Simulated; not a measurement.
Geometry relaxation of Si8CF4 (part 1 of 5)

- system: Si8CF4 (slab, 52 atoms in the cell)
- method: DFT PBE+D3(BJ), scalar-relativistic, plane waves, PAW, no spin polarisation

The structure derives from an entry of the Crystallography Open Database. The input holds or restrains some coordinates. It belongs to a series of runs on one base structure; here: 1 C4F8 a cell, donor, over a hollow Si-Si-Si site.

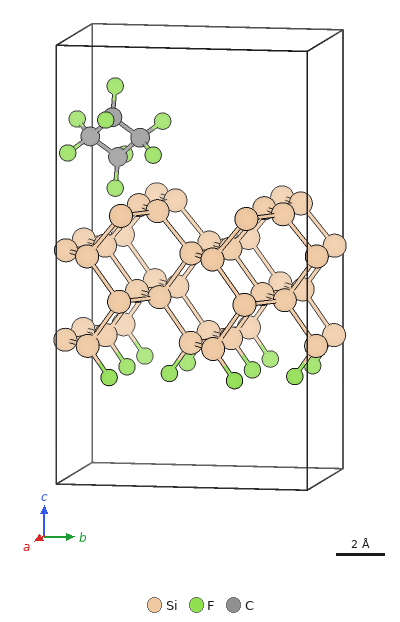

The input geometry (ball-and-stick view of the cell of the calculation, with the vacuum cut short, seen slightly off an axis).

Summary:

| quantity | value |
| --- | --- |
| outcome | converged under the restraints of the input |
| electrons treated | 256 |
| free energy | −34282.9482 eV |
| work function, top face | 4.55 eV |
| work function, bottom face | 6.30 eV |
| Fermi energy | −1.476 eV |
| gap on the k-point mesh | 0.22 eV |
| final volume | 2447.16 Å³ |
| work function (upper face) | 4.55 eV |
| largest force (length of the vector) at the end, held atoms and coordinates included | 0.260 eV/Å |
| hardware | 4 threads of Intel Xeon @ 2.50GHz (Skylake/Cascade Lake), 189 GiB of memory available, shared host |
| wall time | 35 min (CPU time 2.2 h) |
| peak memory | 8.2 GiB |

Remarks:

Notes on the run: the exchange-correlation potential is rough where the density is thin.

Input:
```yaml
crystal:
  lattice:
    - [7.6671877233, 0.0, 0.0]
    - [0.0, 10.8430408636, 0.0]
    - [0.0, 0.0, 29.4357894882]
  atoms:
    - { symbol: Si, position: [0.25, 0.5, 0.3168387483] }
    - { symbol: Si, position: [0.25, 0.0, 0.3168387483] }
    - { symbol: Si, position: [0.75, 0.5, 0.3168387483] }
    - { symbol: Si, position: [0.75, 0.0, 0.3168387483] }
    - { symbol: Si, position: [0.5, 0.625, 0.3168387483] }
    - { symbol: Si, position: [0.5, 0.125, 0.3168387483] }
    - { symbol: Si, position: [0.0, 0.625, 0.3168387483] }
    - { symbol: Si, position: [0.0, 0.125, 0.3168387483] }
    - { symbol: Si, position: [0.5, 0.75, 0.3819566528] }
    - { symbol: Si, position: [0.5, 0.25, 0.3819566528] }
    - { symbol: Si, position: [0.0, 0.75, 0.3819566528] }
    - { symbol: Si, position: [0.0, 0.25, 0.3819566528] }
    - { symbol: Si, position: [0.75, 0.875, 0.3819566528] }
    - { symbol: Si, position: [0.75, 0.375, 0.3819566528] }
    - { symbol: Si, position: [0.25, 0.875, 0.3819566528] }
    - { symbol: Si, position: [0.25, 0.375, 0.3819566528] }
    - { symbol: Si, position: [0.75, 0.0025069604, 0.4466105589] }
    - { symbol: Si, position: [0.75, 0.5025069604, 0.4466105589] }
    - { symbol: Si, position: [0.25, 0.0025069604, 0.4466105589] }
    - { symbol: Si, position: [0.25, 0.5025069604, 0.4466105589] }
    - { symbol: Si, position: [0.0, 0.1224930396, 0.4466105589] }
    - { symbol: Si, position: [0.0, 0.6224930396, 0.4466105589] }
    - { symbol: Si, position: [0.5, 0.1224930396, 0.4466105589] }
    - { symbol: Si, position: [0.5, 0.6224930396, 0.4466105589] }
    - { symbol: Si, position: [0.0, 0.2574562783, 0.5065835401] }
    - { symbol: Si, position: [0.0, 0.7574562783, 0.5065835401] }
    - { symbol: Si, position: [0.5, 0.2574562783, 0.5065835401] }
    - { symbol: Si, position: [0.5, 0.7574562783, 0.5065835401] }
    - { symbol: Si, position: [0.25, 0.3675437217, 0.5065835401] }
    - { symbol: Si, position: [0.25, 0.8675437217, 0.5065835401] }
    - { symbol: Si, position: [0.75, 0.3675437217, 0.5065835401] }
    - { symbol: Si, position: [0.75, 0.8675437217, 0.5065835401] }
    - { symbol: F, position: [0.25, 0.4147672147, 0.2716711502] }
    - { symbol: F, position: [0.25, 0.9147672147, 0.2716711502] }
    - { symbol: F, position: [0.75, 0.4147672147, 0.2716711502] }
    - { symbol: F, position: [0.75, 0.9147672147, 0.2716711502] }
    - { symbol: F, position: [0.5, 0.7102327853, 0.2716711502] }
    - { symbol: F, position: [0.5, 0.2102327853, 0.2716711502] }
    - { symbol: F, position: [0.0, 0.7102327853, 0.2716711502] }
    - { symbol: F, position: [0.0, 0.2102327853, 0.2716711502] }
    - { symbol: F, position: [-0.0050017906, 0.12889294, 0.5635414144] }
    - { symbol: C, position: [0.1756043674, 0.1278956549, 0.5651075352] }
    - { symbol: F, position: [0.25, 0.1274854261, 0.5222107751] }
    - { symbol: C, position: [0.2489051608, 0.0279029614, 0.596253294] }
    - { symbol: F, position: [0.1206109271, -0.0424695214, 0.6169186137] }
    - { symbol: F, position: [0.3756210333, -0.0438841402, 0.5755879743] }
    - { symbol: C, position: [0.3243956326, 0.1270751973, 0.6273990528] }
    - { symbol: F, position: [0.5050017906, 0.1260779123, 0.6289685708] }
    - { symbol: F, position: [0.25, 0.1274854261, 0.6702958129] }
    - { symbol: C, position: [0.2510948392, 0.2270678908, 0.596253294] }
    - { symbol: F, position: [0.1243789667, 0.2988549924, 0.6169186137] }
    - { symbol: F, position: [0.3793890729, 0.2974403736, 0.5755879743] }
basis:
  ecutwfc: 420
kpoints:
  mp_grid: { grid: [2, 2, 1] }
hamiltonian:
  xc: pbe
  dispersion: d3bj
scf:
  occupations: { method: gaussian, width: 0.05 }
output:
  forces: true
  eigenvalues: true
  write_density: true
  write_potential: true
  elf: true
  volumetric_format: npy
relax:
  adjacent_minimum: "off"
  f_tol: 0.04
  max_steps: 100
  constraints: [{ sites: [0, 1, 2, 3, 4, 5, 6, 7, 8, 9, 10, 11, 12, 13, 14, 15] }]
efield:
  axis: 3
  dipole_correction: true
  ramp_width: 0.04
```

Command:
```bash
dft run input.yaml --threads 4 --pin off --max-ram 10240MiB --backend cpu --events-out ev --progress --plain --runs-dir out
```

Log:
```
Engine: dft, x86_64-unknown-linux-gnu
Pseudopotentials: kind: paw
Pseudopotential: Si, paw, valence charge 4, recommended cutoff 420 eV (normal), Si.paw
Pseudopotential: F, paw, valence charge 7, recommended cutoff 420 eV (normal), F.paw
Pseudopotential: C, paw, valence charge 4, recommended cutoff 420 eV (normal), C.paw
Functional definition: PBE
  parameter kappa = 0.804
  parameter beta = 0.06672455060314922
  exchange = pbe_x(kappa = kappa, mu = beta*pi^2/3)
  correlation = pbe_c(beta = beta)
Crystal: 52 atoms, lattice volume = 2447.163 Å³
Basis set: ecut = 420 eV, 47875 PW (Γ), exchange–correlation on 108×150×400 points (8 copies of the dense FFT grid, shifted against one another)
Bands: 180, of which v1, the nominal top of the filled ones, is band 128 counted from 1 (127 counted from 0)
Symmetry: 1 space group operations
Space group: P1 (ITA 1), of the structure as read, at distance tolerance 1.3e-4 Å
k-points: 4
Non-local potential: Si, projectors of the file, l = 0: 2, l = 1: 2, l = 2: 2
Non-local potential: F, projectors of the file, l = 0: 2, l = 1: 2, l = 2: 1
Non-local potential: C, projectors of the file, l = 0: 2, l = 1: 2, l = 2: 1
PAW form: soft (Blöchl's): semilocal exchange-correlation on the pseudo side does not see the compensation charge
PAW one-centre angular grid: Si, 110 points (default); XC on 64 Gauss nodes
PAW one-centre angular grid: F, 110 points (default); XC on 64 Gauss nodes
PAW one-centre angular grid: C, 110 points (default); XC on 64 Gauss nodes
Initial density: superposition of atomic densities (neutral atoms: chi_scale 0, normalization atom), corrected by the library's trained network
Initial wavefunctions: pseudopotential atomic-orbital guess
Functional: x = pbe(κ = 0.804, μ = 0.2195149727645171), c = pbe(β = 0.06672455060314922)
SCF iter   1: F=—  HF=-34277.373986 eV  |F-HF|=—  |Δ(HF+E_count)|=         —  Δρ=4.05e-3  dr2=1.73e0  ethr=1.77e-3  p=0.204 e·Å  D=1.51e-2 V/Å  ΔV_dip=-0.44 eV  dr2_dipole=5.11e-1  V_vac-E_F(+/−)=5.12/5.57 eV  ⟨swp⟩=7.8  Hψ=3816  notcnv=0  defer=108
efield: sawtooth ramp at fractional position 0.9510 (placed from the atoms, in the widest stretch of the axis that holds none; the zero of the levels goes with the place), width 0.0400; the density the first Hamiltonian is built on has a dipole p = 0.204 e·Å; the dipole correction subtracts the counter field D = 1.51e-2 V/Å, which shifts the + side's vacuum level by -0.44 eV against the − side's; the planar-averaged density in the ramp window peaks in size at 1.0e-6 e/Å³
preconditioner: auto → LDOS  [metal: Δε(μ)=0.028 eV  Ē_g=9.468 eV  σ=0.050 eV  W_gap=0.31  n_scr=270 (ndim 8)  ℏωp=11.2 eV  f_vac=0.615  D(μ)=16.96/eV (n_scr^D=62)  β→1.0]
SCF iter   2: F=—  HF=-34277.178852 eV  |F-HF|=—  |Δ(HF+E_count)|=   1.95e-1  Δρ=5.96e-3  dr2=2.91e0  ethr=6.77e-4  p=1.182 e·Å  D=8.74e-2 V/Å  ΔV_dip=-2.57 eV  dr2_dipole=4.27e-1  V_vac-E_F(+/−)=4.13/6.71 eV  ⟨swp⟩=3.0  Hψ=1328  notcnv=0  defer=178
SCF iter   3: F=—  HF=-34277.001442 eV  |F-HF|=—  |Δ(HF+E_count)|=   1.77e-1  Δρ=2.05e-3  dr2=2.83e-1  ethr=6.77e-4  p=0.817 e·Å  D=6.04e-2 V/Å  ΔV_dip=-1.78 eV  dr2_dipole=4.26e-2  V_vac-E_F(+/−)=4.49/6.27 eV  ⟨swp⟩=2.8  Hψ=1197  notcnv=0  defer=175
SCF iter   4: F=—  HF=-34276.960043 eV  |F-HF|=—  |Δ(HF+E_count)|=   4.14e-2  Δρ=1.28e-3  dr2=1.10e-1  ethr=1.10e-4  p=0.886 e·Å  D=6.55e-2 V/Å  ΔV_dip=-1.93 eV  dr2_dipole=2.37e-2  V_vac-E_F(+/−)=4.27/6.20 eV  ⟨swp⟩=2.0  Hψ=980  notcnv=0  defer=177
SCF iter   5: F=—  HF=-34276.949835 eV  |F-HF|=—  |Δ(HF+E_count)|=   1.02e-2  Δρ=8.88e-4  dr2=2.73e-2  ethr=4.29e-5  p=0.982 e·Å  D=7.26e-2 V/Å  ΔV_dip=-2.14 eV  dr2_dipole=7.31e-4  V_vac-E_F(+/−)=4.19/6.33 eV  ⟨swp⟩=2.2  Hψ=1183  notcnv=0  defer=175
SCF iter   6: F=—  HF=-34276.949322 eV  |F-HF|=—  |Δ(HF+E_count)|=   5.13e-4  Δρ=4.86e-4  dr2=7.91e-3  ethr=1.07e-5  p=0.995 e·Å  D=7.36e-2 V/Å  ΔV_dip=-2.17 eV  dr2_dipole=2.79e-5  V_vac-E_F(+/−)=4.15/6.31 eV  ⟨swp⟩=2.0  Hψ=1002  notcnv=0  defer=175
SCF iter   7: F=—  HF=-34276.950751 eV  |F-HF|=—  |Δ(HF+E_count)|=   1.43e-3  Δρ=2.41e-4  dr2=2.41e-3  ethr=3.09e-6  p=0.996 e·Å  D=7.36e-2 V/Å  ΔV_dip=-2.17 eV  dr2_dipole=4.25e-5  V_vac-E_F(+/−)=4.14/6.31 eV  ⟨swp⟩=2.0  Hψ=975  notcnv=0  defer=175
SCF iter   8: F=—  HF=-34276.950974 eV  |F-HF|=—  |Δ(HF+E_count)|=   2.22e-4  Δρ=1.18e-4  dr2=6.68e-4  ethr=9.40e-7  p=0.994 e·Å  D=7.35e-2 V/Å  ΔV_dip=-2.16 eV  dr2_dipole=8.81e-6  V_vac-E_F(+/−)=4.15/6.31 eV  ⟨swp⟩=2.0  Hψ=1024  notcnv=0  defer=175
SCF iter   9: F=—  HF=-34276.951017 eV  |F-HF|=—  |Δ(HF+E_count)|=   4.36e-5  Δρ=5.65e-5  dr2=1.54e-4  ethr=2.61e-7  p=0.993 e·Å  D=7.34e-2 V/Å  ΔV_dip=-2.16 eV  dr2_dipole=2.45e-8  V_vac-E_F(+/−)=4.15/6.31 eV  ⟨swp⟩=2.0  Hψ=1026  notcnv=0  defer=175
SCF iter  10: F=-34276.951064 eV  HF=-34276.951063 eV  |F-HF|=7.25e-7  |Δ(HF+E_count)|=   4.58e-5  Δρ=2.94e-5  dr2=3.79e-5  ethr=1.56e-8  p=0.994 e·Å  D=7.35e-2 V/Å  ΔV_dip=-2.16 eV  dr2_dipole=3.04e-8  V_vac-E_F(+/−)=4.15/6.31 eV  ⟨swp⟩=34.5  Hψ=9696  notcnv=0
WARN: dispersion: an atom stands within reach of a switch of its C6 between two reference coordination numbers of its element: through that C6 alone, e_disp changes by 0.025 eV or more while the distances to its neighbours run over a stretch of 0.05 Å that contains this geometry (sites counted from 0 in the run's list of atoms or, in a supercell that it derives, in that cell's: here a list of 52) — site 28 (Si): coordination number 3.455 (about 3.31 to 3.60 with every neighbour 0.05 Å farther or nearer), switch near 3.404 between the references 3.868 (weight 0.59) and 2.941 (weight 0.41), e_disp changing by some 0.03 eV. This is how the published method behaves, and the energy and the forces stay consistent. Where you compare this geometry's total energy with another's, compare their components.e_disp too, and, where the geometries are yours to choose, keep both on one side of the switch, which a site's coordination number tells: a relaxation that ends in reach of it can search the other side under relax.adjacent_minimum: search, except where no move that the cell, the constraints and the symmetry allow carries the atom there
SCF 1 converged in 10 iterations: F = -34276.951064 eV  dr2 = 3.79e-5
  greatest PAW one-centre occupation: 0.941 electrons in one spin orbital (limit 2), on the F atom at site 42 (counted from 0), in its partial waves of l = 0
relax step   1: F+E_penalty+E_count = -34276.95106371 eV  Δ(F+E_penalty+E_count) = +0.000e0 eV  max|allowed force component| = 2.906e0 eV/Å  Δτ_max = 0.0000 Å  (10 SCF iters, dr2 threshold 4.00e-5 eV, accepted)
Initial density: handed on by an earlier stage of this run
Initial wavefunctions: those handed on with the density
iter 1 solved again at ethr=6.46e-4 eV; its pass at ethr=3.10e-3 eV (dr2=1.65e0 eV) is discarded
SCF iter   1: F=—  HF=-34279.431667 eV  |F-HF|=—  |Δ(HF+E_count)|=         —  Δρ=1.47e-2  dr2=1.67e0  ethr=6.46e-4  p=0.994 e·Å  D=7.35e-2 V/Å  ΔV_dip=-2.16 eV  dr2_dipole=9.57e-4  V_vac-E_F(+/−)=4.22/6.38 eV  ⟨swp⟩=1.0  Hψ=3050  notcnv=0  defer=171
efield: sawtooth ramp at fractional position 0.9510 (handed on by an earlier solve), width 0.0400; the density the first Hamiltonian is built on has a dipole p = 0.994 e·Å; the dipole correction subtracts the counter field D = 7.35e-2 V/Å, which shifts the + side's vacuum level by -2.16 eV against the − side's; the planar-averaged density in the ramp window peaks in size at 4.0e-7 e/Å³
preconditioner: auto → LDOS  [insulator: Δε(μ)=0.098 eV  Ē_g=9.524 eV  σ=0.050 eV  W_gap=0.83  n_scr=270 (ndim 8)  ℏωp=11.2 eV  f_vac=0.613  D(μ)=7.35/eV (n_scr^D=16)  ε∞_Penn≈2.4  β→1.0]
SCF iter   2: F=—  HF=-34279.377802 eV  |F-HF|=—  |Δ(HF+E_count)|=   5.39e-2  Δρ=4.25e-3  dr2=3.99e-1  ethr=6.46e-4  p=0.962 e·Å  D=7.11e-2 V/Å  ΔV_dip=-2.09 eV  dr2_dipole=1.30e-3  V_vac-E_F(+/−)=4.24/6.33 eV  ⟨swp⟩=3.0  Hψ=1093  notcnv=0  defer=171
SCF iter   3: F=—  HF=-34279.303847 eV  |F-HF|=—  |Δ(HF+E_count)|=   7.40e-2  Δρ=1.90e-3  dr2=8.44e-2  ethr=1.56e-4  p=1.014 e·Å  D=7.50e-2 V/Å  ΔV_dip=-2.21 eV  dr2_dipole=3.09e-4  V_vac-E_F(+/−)=4.15/6.36 eV  ⟨swp⟩=3.0  Hψ=1386  notcnv=0  defer=177
SCF iter   4: F=—  HF=-34279.287297 eV  |F-HF|=—  |Δ(HF+E_count)|=   1.66e-2  Δρ=5.10e-4  dr2=1.11e-2  ethr=3.29e-5  p=1.005 e·Å  D=7.43e-2 V/Å  ΔV_dip=-2.19 eV  dr2_dipole=9.51e-5  V_vac-E_F(+/−)=4.16/6.34 eV  ⟨swp⟩=2.0  Hψ=1070  notcnv=0  defer=177
SCF iter   5: F=—  HF=-34279.286690 eV  |F-HF|=—  |Δ(HF+E_count)|=   6.06e-4  Δρ=2.46e-4  dr2=2.84e-3  ethr=4.32e-6  p=1.002 e·Å  D=7.41e-2 V/Å  ΔV_dip=-2.18 eV  dr2_dipole=7.69e-5  V_vac-E_F(+/−)=4.16/6.34 eV  ⟨swp⟩=2.0  Hψ=952  notcnv=0  defer=177
SCF iter   6: F=—  HF=-34279.286546 eV  |F-HF|=—  |Δ(HF+E_count)|=   1.45e-4  Δρ=1.09e-4  dr2=4.76e-4  ethr=1.11e-6  p=0.998 e·Å  D=7.38e-2 V/Å  ΔV_dip=-2.17 eV  dr2_dipole=1.06e-5  V_vac-E_F(+/−)=4.17/6.34 eV  ⟨swp⟩=2.0  Hψ=1052  notcnv=0  defer=177
SCF iter   7: F=-34279.286501 eV  HF=-34279.286508 eV  |F-HF|=6.58e-6  |Δ(HF+E_count)|=   3.78e-5  Δρ=3.46e-5  dr2=5.40e-5  ethr=3.91e-8  p=0.996 e·Å  D=7.37e-2 V/Å  ΔV_dip=-2.17 eV  dr2_dipole=8.95e-7  V_vac-E_F(+/−)=4.17/6.34 eV  ⟨swp⟩=30.0  Hψ=9000  notcnv=0
WARN: dispersion: an atom stands within reach of a switch of its C6 between two reference coordination numbers of its element: through that C6 alone, e_disp changes by 0.025 eV or more while the distances to its neighbours run over a stretch of 0.05 Å that contains this geometry (sites counted from 0 in the run's list of atoms or, in a supercell that it derives, in that cell's: here a list of 52) — site 24 (Si): coordination number 3.568 (about 3.40 to 3.74 with every neighbour 0.05 Å farther or nearer), switch near 3.404 between the references 3.868 (weight 0.77) and 2.941 (weight 0.23), e_disp changing by some 0.03 eV. This is how the published method behaves, and the energy and the forces stay consistent. Where you compare this geometry's total energy with another's, compare their components.e_disp too, and, where the geometries are yours to choose, keep both on one side of the switch, which a site's coordination number tells: a relaxation that ends in reach of it can search the other side under relax.adjacent_minimum: search, except where no move that the cell, the constraints and the symmetry allow carries the atom there
SCF 2 converged in 7 iterations: F = -34279.286501 eV  dr2 = 5.40e-5
[... from here on the iterations of each SCF are left out, up to the last one ...]
relax step   2: F+E_penalty+E_count = -34279.28650132 eV  Δ(F+E_penalty+E_count) = -2.335e0 eV  max|allowed force component| = 1.773e0 eV/Å  Δτ_max = 0.1909 Å  (7 SCF iters, dr2 threshold 1.00e-4 eV, accepted)
[... from here on the SCF iterations and repeated set-up lines of each step are left out, up to the last step ...]
SCF 3 converged in 7 iterations: F = -34280.565046 eV  dr2 = 2.30e-5
relax step   3: F+E_penalty+E_count = -34280.56504579 eV  Δ(F+E_penalty+E_count) = -1.279e0 eV  max|allowed force component| = 1.162e0 eV/Å  Δτ_max = 0.1949 Å  (7 SCF iters, dr2 threshold 1.00e-4 eV, accepted)
SCF 4 converged in 7 iterations: F = -34281.330997 eV  dr2 = 3.31e-5
relax step   4: F+E_penalty+E_count = -34281.33099711 eV  Δ(F+E_penalty+E_count) = -7.660e-1 eV  max|allowed force component| = 6.175e-1 eV/Å  Δτ_max = 0.1950 Å  (7 SCF iters, dr2 threshold 1.00e-4 eV, accepted)
SCF 5 converged in 8 iterations: F = -34281.959456 eV  dr2 = 2.59e-5
relax step   5: F+E_penalty+E_count = -34281.95945630 eV  Δ(F+E_penalty+E_count) = -6.285e-1 eV  max|allowed force component| = 6.663e-1 eV/Å  Δτ_max = 0.1949 Å  (8 SCF iters, dr2 threshold 1.00e-4 eV, accepted)
SCF 6 converged in 8 iterations: F = -34282.383124 eV  dr2 = 1.66e-5
relax step   6: F+E_penalty+E_count = -34282.38312409 eV  Δ(F+E_penalty+E_count) = -4.237e-1 eV  max|allowed force component| = 6.976e-1 eV/Å  Δτ_max = 0.2000 Å  (8 SCF iters, dr2 threshold 1.00e-4 eV, accepted)
SCF 7 converged in 6 iterations: F = -34282.626204 eV  dr2 = 1.29e-5
```
